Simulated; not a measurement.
**SnSb: single-point calculation**

SnSb (2 atoms in the cell), computed with DFT, PBEsol, PAW with the program's default frozen-core files, fully relativistic files with spin-orbit coupling; levels and slopes on a fine mesh.

The structure derives from an entry of the Crystallography Open Database. It belongs to a series of runs on one base structure; here: spin-orbit coupling on, PAW files. Figures and captions count atoms from 1; the log counts them from 0 in places.

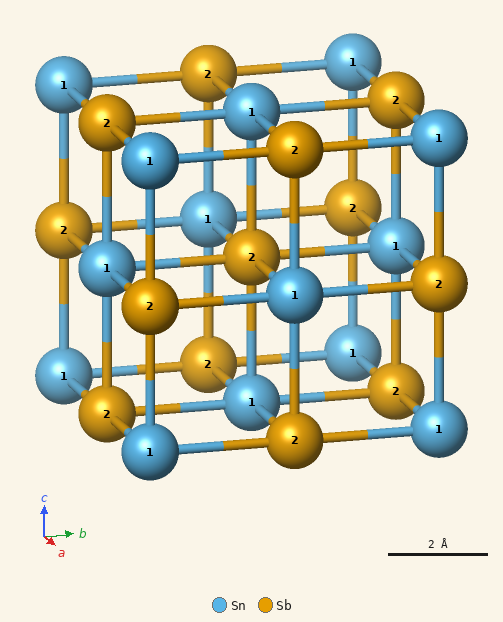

The structure (ball-and-stick view of the cell 4 times as large as that of the calculation, set on its symmetry axes, seen slightly off an axis; atoms are numbered from 1 in the order of the input).

### Input file
```yaml
crystal:
  lattice:
    - [0.0, 3.04571300317, 3.04571300317]
    - [3.04571300317, 0.0, 3.04571300317]
    - [3.04571300317, 3.04571300317, 0.0]
  atoms:
    - { symbol: Sn, position: [0.0, 0.0, 0.0] }
    - { symbol: Sb, position: [0.5, 0.5, 0.5] }
kpoints:
  mp_grid: { grid: [10, 10, 10] }
scf:
  occupations: { method: fermi_dirac, width: 0.1 }
hamiltonian:
  xc: pbesol
  pseudopotentials: { kind: paw_fr }
magnetization:
  noncollinear: true
  spin_orbit: true
output:
  forces: true
  stress: true
  eigenvalues: true
  eigenstates:
    nscf_kmesh: { grid: [12, 12, 12] }
    de_dk: true
    e_range: [-14, 14]
checkpoint:
  write: ck
  write_wavefunctions: false
```

Command:
```bash
dft run input.yaml --threads 1 --pin off --max-ram 3072MiB --backend cpu --events-out ev --progress --plain --runs-dir out
```

### Output
```
Engine: dft, aarch64-unknown-linux-gnu
Pseudopotentials: kind: paw_fr
Pseudopotential: Sn, paw_fr, valence charge 14, recommended cutoff 420 eV (normal), Sn.paw#standard-fr
Pseudopotential: Sb, paw_fr, valence charge 15, recommended cutoff 420 eV (normal), Sb.paw#standard-fr
Functional definition: PBEsol
  exchange = pbesol_x
  correlation = pbesol_c
non-collinear run that drives no moment, with spin-orbit: no starting moment large enough to seed its density (crystal.atoms[].spin), no starting occupations that ask for one, no magnetisation constraint and no magnetic field, so the semilocal B_xc is pinned to zero
Crystal: 2 atoms, lattice volume = 56.506 Å³
Basis set: ecut = 420 eV, 1067 PW (Γ), exchange–correlation on 60×60×60 points (8 copies of the dense FFT grid, shifted against one another)
Bands: 38, of which v1, the nominal top of the filled ones, is band 29 counted from 1 (28 counted from 0)
Symmetry: 48 space group operations + 48 with time reversal
Magnetic group: BNS 225.117 (UNI 1619), of the structure as read, at distance tolerance 3.8e-5 Å
k-points: 47 of 1000
Projection manifold: j_resolved (fully-relativistic pseudo-atomic orbitals)
Non-local potential: Sn, projectors of the file, l = 0: 2, l = 1: 4, l = 2: 4, l = 3: 4
Non-local potential: Sb, projectors of the file, l = 0: 2, l = 1: 4, l = 2: 4, l = 3: 4
PAW form: soft (Blöchl's): semilocal exchange-correlation on the pseudo side does not see the compensation charge
PAW frozen core: Sn, regenerated for the run's functional, and the local potential with it (the file was generated under x = pbe(κ = 0.804, μ = 0.2195149727645171), c = pbe(β = 0.06672455060314922))
PAW frozen core: Sb, regenerated for the run's functional, and the local potential with it (the file was generated under x = pbe(κ = 0.804, μ = 0.2195149727645171), c = pbe(β = 0.06672455060314922))
PAW one-centre angular grid: Sn, 590 points (default); XC on 64 Gauss nodes
PAW one-centre angular grid: Sb, 590 points (default); XC on 64 Gauss nodes
Initial density: superposition of atomic densities (chi_scale 0.1, normalization cell, long waves kept (reshape's long-wave potential 0.00 eV rms))
Initial wavefunctions: pseudopotential atomic-orbital guess
Functional: x = pbesol(κ = 0.804, μ = 0.12345679012345678), c = pbesol(β = 0.046)
SCF iter   1: F=—  HF=-12362.388201 eV  |F-HF|=—  |Δ(HF+E_count)|=         —  Δρ=1.37e-2  dr2=8.18e-2  dr2_m=0.00e0 (ungated)  ethr=3.10e-3  |M|=0.00e0 ∫|m|=0.00e0 μB  |m|>n=0.0e0 m-floor=0.0e0 τ_xc=0.0e0  β_m=0.30  ⟨swp⟩=9.9  Hψ=4959  notcnv=0  defer=4
preconditioner: auto → Kerker (q_TF=auto, 2.441 Å⁻¹)  [metal: Δε(μ)=0.040 eV  Ē_g=8.979 eV  σ=0.100 eV  W_gap=0.10  n_scr=14 (ndim 8)  ℏωp=14.8 eV  f_vac=0.000  D(μ)=1.24/eV (n_scr^D=8)]
spin=Noncollinear: Kerker preconditioning applied to the charge; magnetization (m_x, m_y, m_z) channels mix plain (no charge-response kernel on spin).
SCF iter   2: F=—  HF=-12362.380344 eV  |F-HF|=—  |Δ(HF+E_count)|=   7.86e-3  Δρ=1.08e-2  dr2=5.20e-2  dr2_m=0.00e0 (ungated)  ethr=2.82e-4  |M|=0.00e0 ∫|m|=0.00e0 μB  |m|>n=0.0e0 m-floor=0.0e0 τ_xc=0.0e0  β_m=0.65  ⟨swp⟩=1.2  Hψ=1093  notcnv=0  defer=12
SCF iter   3: F=—  HF=-12362.377037 eV  |F-HF|=—  |Δ(HF+E_count)|=   3.31e-3  Δρ=2.81e-3  dr2=3.26e-3  dr2_m=0.00e0 (ungated)  ethr=1.79e-4  |M|=0.00e0 ∫|m|=0.00e0 μB  |m|>n=0.0e0 m-floor=0.0e0 τ_xc=0.0e0  β_m=0.82  ⟨swp⟩=2.0  Hψ=1688  notcnv=0  defer=12
SCF iter   4: F=—  HF=-12362.375764 eV  |F-HF|=—  |Δ(HF+E_count)|=   1.27e-3  Δρ=8.97e-4  dr2=5.56e-4  dr2_m=0.00e0 (ungated)  ethr=1.13e-5  |M|=0.00e0 ∫|m|=0.00e0 μB  |m|>n=0.0e0 m-floor=0.0e0 τ_xc=0.0e0  β_m=0.85  ⟨swp⟩=2.0  Hψ=1528  notcnv=0  defer=12
SCF iter   5: F=—  HF=-12362.375823 eV  |F-HF|=—  |Δ(HF+E_count)|=   5.89e-5  Δρ=3.50e-4  dr2=1.19e-4  dr2_m=0.00e0 (ungated)  ethr=1.92e-6  |M|=0.00e0 ∫|m|=0.00e0 μB  |m|>n=0.0e0 m-floor=0.0e0 τ_xc=0.0e0  β_m=0.92  ⟨swp⟩=2.0  Hψ=1284  notcnv=0  defer=12
SCF iter   6: F=—  HF=-12362.375844 eV  |F-HF|=—  |Δ(HF+E_count)|=   2.09e-5  Δρ=1.20e-4  dr2=1.25e-5  dr2_m=0.00e0 (ungated)  ethr=4.09e-7  |M|=0.00e0 ∫|m|=0.00e0 μB  |m|>n=0.0e0 m-floor=0.0e0 τ_xc=0.0e0  β_m=0.90  ⟨swp⟩=1.9  Hψ=946  notcnv=0  defer=12
SCF iter   7: F=—  HF=-12362.375845 eV  |F-HF|=—  |Δ(HF+E_count)|=   4.72e-7  Δρ=3.79e-5  dr2=8.18e-7  dr2_m=0.00e0 (ungated)  ethr=4.32e-8  |M|=0.00e0 ∫|m|=0.00e0 μB  |m|>n=0.0e0 m-floor=0.0e0 τ_xc=0.0e0  β_m=0.95  ⟨swp⟩=2.0  Hψ=1442  notcnv=0  defer=12
SCF iter   8: F=—  HF=-12362.375844 eV  |F-HF|=—  |Δ(HF+E_count)|=   1.15e-7  Δρ=1.53e-5  dr2=1.06e-7  dr2_m=0.00e0 (ungated)  ethr=2.82e-9  |M|=0.00e0 ∫|m|=0.00e0 μB  |m|>n=0.0e0 m-floor=0.0e0 τ_xc=0.0e0  β_m=0.97  ⟨swp⟩=2.0  Hψ=1204  notcnv=0  defer=20
SCF iter   9: F=—  HF=-12362.375844 eV  |F-HF|=—  |Δ(HF+E_count)|=   5.18e-8  Δρ=2.73e-6  dr2=3.68e-9  dr2_m=0.00e0 (ungated)  ethr=3.66e-10  |M|=0.00e0 ∫|m|=0.00e0 μB  |m|>n=0.0e0 m-floor=0.0e0 τ_xc=0.0e0  β_m=0.99  ⟨swp⟩=2.0  Hψ=1527  notcnv=0  defer=20
SCF iter  10: F=—  HF=-12362.375844 eV  |F-HF|=—  |Δ(HF+E_count)|=   1.74e-9  Δρ=2.10e-7  dr2=2.34e-11  dr2_m=0.00e0 (ungated)  ethr=1.27e-11  |M|=0.00e0 ∫|m|=0.00e0 μB  |m|>n=0.0e0 m-floor=0.0e0 τ_xc=0.0e0  β_m=0.99  ⟨swp⟩=2.0  Hψ=1487  notcnv=0  defer=20
SCF iter  11: F=-12362.375844 eV  HF=-12362.375844 eV  |F-HF|=3.64e-12  |Δ(HF+E_count)|=  1.09e-11  Δρ=2.79e-8  dr2=2.86e-13  dr2_m=0.00e0 (ungated)  ethr=1.00e-12  |M|=0.00e0 ∫|m|=0.00e0 μB  |m|>n=0.0e0 m-floor=0.0e0 τ_xc=0.0e0  ⟨swp⟩=10.4  Hψ=4324  notcnv=0
SCF 1 converged in 11 iterations: F = -12362.375844 eV  dr2 = 2.86e-13
  greatest PAW one-centre occupation: 0.996 electrons in one spin orbital (limit 2), on the Sb atom at site 1 (counted from 0), in its partial waves of l = 2
```

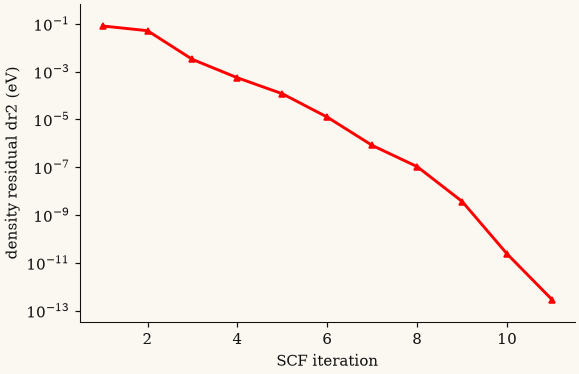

Convergence of the self-consistent field: density residual dr2 against the SCF iteration. The residual falls at every step.

```
NSCF: frozen V_eff on 72 k-points
SCF converged after 11 iterations
Magnetization: |M| = 0.0000 μB,  M = (+0.0000, +0.0000, +0.0000) μB
Absolute magnetization: 0.0000 μB (∫|m|)
  site 0: m = (+0.0000, +0.0000, +0.0000) μB, |m| = 0.0000 μB  (R = 1.26 Å)
  site 1: m = (+0.0000, +0.0000, +0.0000) μB, |m| = 0.0000 μB  (R = 1.26 Å)
Free energy (F): -12362.375844 eV
Harris-Foulkes:  -12362.375844 eV  (|F-HF|=3.64e-12)
Internal energy: -12362.336963 eV  (E = F + TS)
E sigma→0 (E₀):  -12362.356404 eV
Entropy (-TS):   -0.038882 eV (-19.441 meV/atom)
Fermi energy:    10.197123 eV
--- Per-component energies (eV) ---
  E_band       = -248.317352
  E_kinetic    = 395.206426
  E_local      = -2431.618843  (includes V_loc(G=0)·N_el)
  E_nonlocal   = 334.533372
  E_hartree    = 1248.549150
  E_xc         = -517.502891
  E_vxc        = -194.175312  (∫ρ·V_xc dr)
  E_paw        = -8569.707568  (= ΣΔE_a)
  E_vpaw       = -849.361285  (= ΣTr[D̂ρ^β])
  E_aug_tail   = -0.000002  (compensation charges beyond the density's cutoff)
  E_ewald      = -2822.420048
  E_core_change = 0.623441  (= ΣΔE_core)
  E_smearing   = -0.038882  (= −TS)
  E_closure    = 0.000000  (closes the sum)
  Σ components = -12362.375844   (vs F -12362.375844, Δ=0.00e0)
--- Forces (eV/Å), atoms counted from 1 ---
  atom   1  Sn    -0.00000000     0.00000000    -0.00000000
  atom   2  Sb     0.00000000     0.00000000    -0.00000000
  max |Σ_I F_I| component: 6.74e-29 eV/Å
--- Stress (GPa, compression-positive) ---
        0.066041       0.000000       0.000000
       -0.000000       0.066041       0.000000
        0.000000       0.000000       0.066041
  P = ⅓ Tr σ = 0.0660 GPa (0.660 kbar)
--- Band table (eV; the first three rows and the last of 47) ---
  k-point 0: bands = ["-19.2425", "-19.2425", "-19.2425", "-19.2425", "-18.0038", "-18.0038", "-18.0038", "-18.0038", "-17.9947", "-17.9947", "-11.7490", "-11.7490", "-11.7490", "-11.7490", "-10.7133", "-10.7133", "-10.7133", "-10.7133", "-10.7053", "-10.7053", "-1.6669", "-1.6669", "7.9077", "7.9077", "8.8756", "8.8756", "9.6495", "9.6495", "9.6495", "9.6495", "14.2450", "14.2450", "15.0816", "15.0816", "15.0816", "15.0816", "15.5987", "15.5987"]
  k-point 1: bands = ["-19.2424", "-19.2424", "-19.2422", "-19.2422", "-18.0037", "-18.0037", "-18.0033", "-18.0033", "-17.9944", "-17.9944", "-11.7495", "-11.7495", "-11.7489", "-11.7489", "-10.7144", "-10.7144", "-10.7132", "-10.7132", "-10.7047", "-10.7047", "-1.5520", "-1.5520", "6.9748", "6.9748", "9.0656", "9.0656", "9.6598", "9.6598", "10.1548", "10.1548", "13.7877", "13.7877", "14.4757", "14.4757", "14.5624", "14.5624", "15.4428", "15.4428"]
  k-point 2: bands = ["-19.2420", "-19.2420", "-19.2413", "-19.2413", "-18.0033", "-18.0033", "-18.0020", "-18.0020", "-17.9935", "-17.9935", "-11.7509", "-11.7509", "-11.7489", "-11.7489", "-10.7174", "-10.7174", "-10.7130", "-10.7130", "-10.7033", "-10.7033", "-1.2100", "-1.2100", "5.5152", "5.5152", "9.1816", "9.1816", "9.7111", "9.7111", "10.7950", "10.7950", "12.8736", "12.8736", "13.4154", "13.4154", "13.6658", "13.6658", "15.6756", "15.6756"]
  k-point 46: bands = ["-19.2403", "-19.2403", "-19.2399", "-19.2399", "-18.0018", "-18.0018", "-18.0005", "-18.0005", "-17.9904", "-17.9904", "-11.7517", "-11.7517", "-11.7486", "-11.7486", "-10.7231", "-10.7231", "-10.7140", "-10.7140", "-10.6957", "-10.6957", "1.3155", "1.3155", "3.2885", "3.2885", "5.5096", "5.5096", "6.1721", "6.1721", "10.3279", "10.3279", "12.9132", "12.9132", "14.8543", "14.8543", "16.9121", "16.9121", "17.8376", "17.8376"]
--- Fermi surface from the table of eigenstates, both spin states counted (twice the sheets' area in a run without spin) ---
  How far the three rows differ hints at the mesh's error and does not bound it.
  reading                E - E_F (eV)   area (Å⁻²)  resistivity times mean free path along x, y, z (Ω·m²), under one mean free path over the surface
  by tetrahedra               -0.0280       30.782  9.9317e-16  9.9317e-16  9.9317e-16
  by the states' slopes       -0.0283       32.329  9.4565e-16  9.4565e-16  9.4565e-16
  on every second point       -0.1042       32.107  9.5218e-16  9.5218e-16  9.5218e-16
```

### Summary

| quantity | value |
| --- | --- |
| outcome | converged |
| space group (tolerance 0.01 Å) | Fm-3m (225) |
| electrons treated | 29 |
| free energy | −12362.3758 eV |
| Fermi energy | 10.197 eV |
| net moment of the cell | 0.00 μB |
| integrated absolute moment | 0.00 μB |
| pressure | 0.07 GPa |
| largest force (length of the vector) | under 0.001 eV/Å |
| hardware | 1 thread of Arm Neoverse V2, 24 GiB of memory available, shared host |
| wall time | 43 s |
| peak memory | 0.55 GiB |
